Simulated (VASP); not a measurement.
# The band structure of Pb

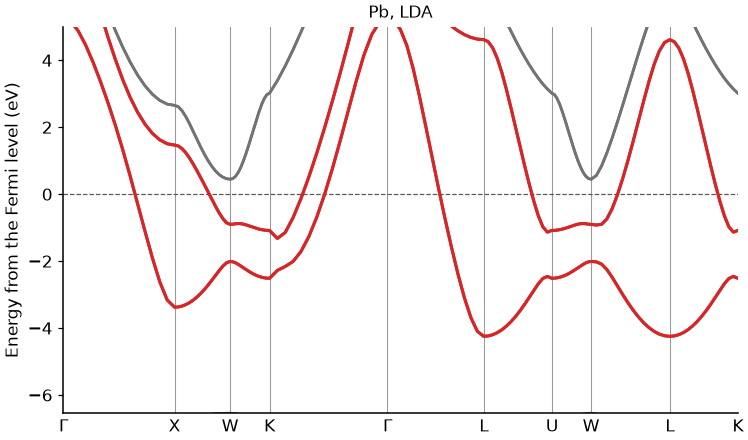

Lead (Pb) in the cubic space group Fm3̄m, with a = 4.950 Å. These bands were calculated in VASP with the LDA functional and spin–orbit coupling (12 × 12 × 12 k-points). Zero is the Fermi level.

There is no gap: two bands pass through the Fermi level on the path, each holding both spins. The lowest of them runs from −4.25 eV at L to 5.26 eV at Γ. Another, higher up, runs from −1.32 eV between K and Γ (about 7 % of the way from K) to 8.33 eV at Γ.

Run time: 1.7 min on 2 MPI ranks of AMD EPYC 7R43 (Zen 3), shared host (VASP, SCF and bands, LDA, spin-orbit, Pb, 1 atom, k-mesh 12×12×12, cutoff 400 eV).
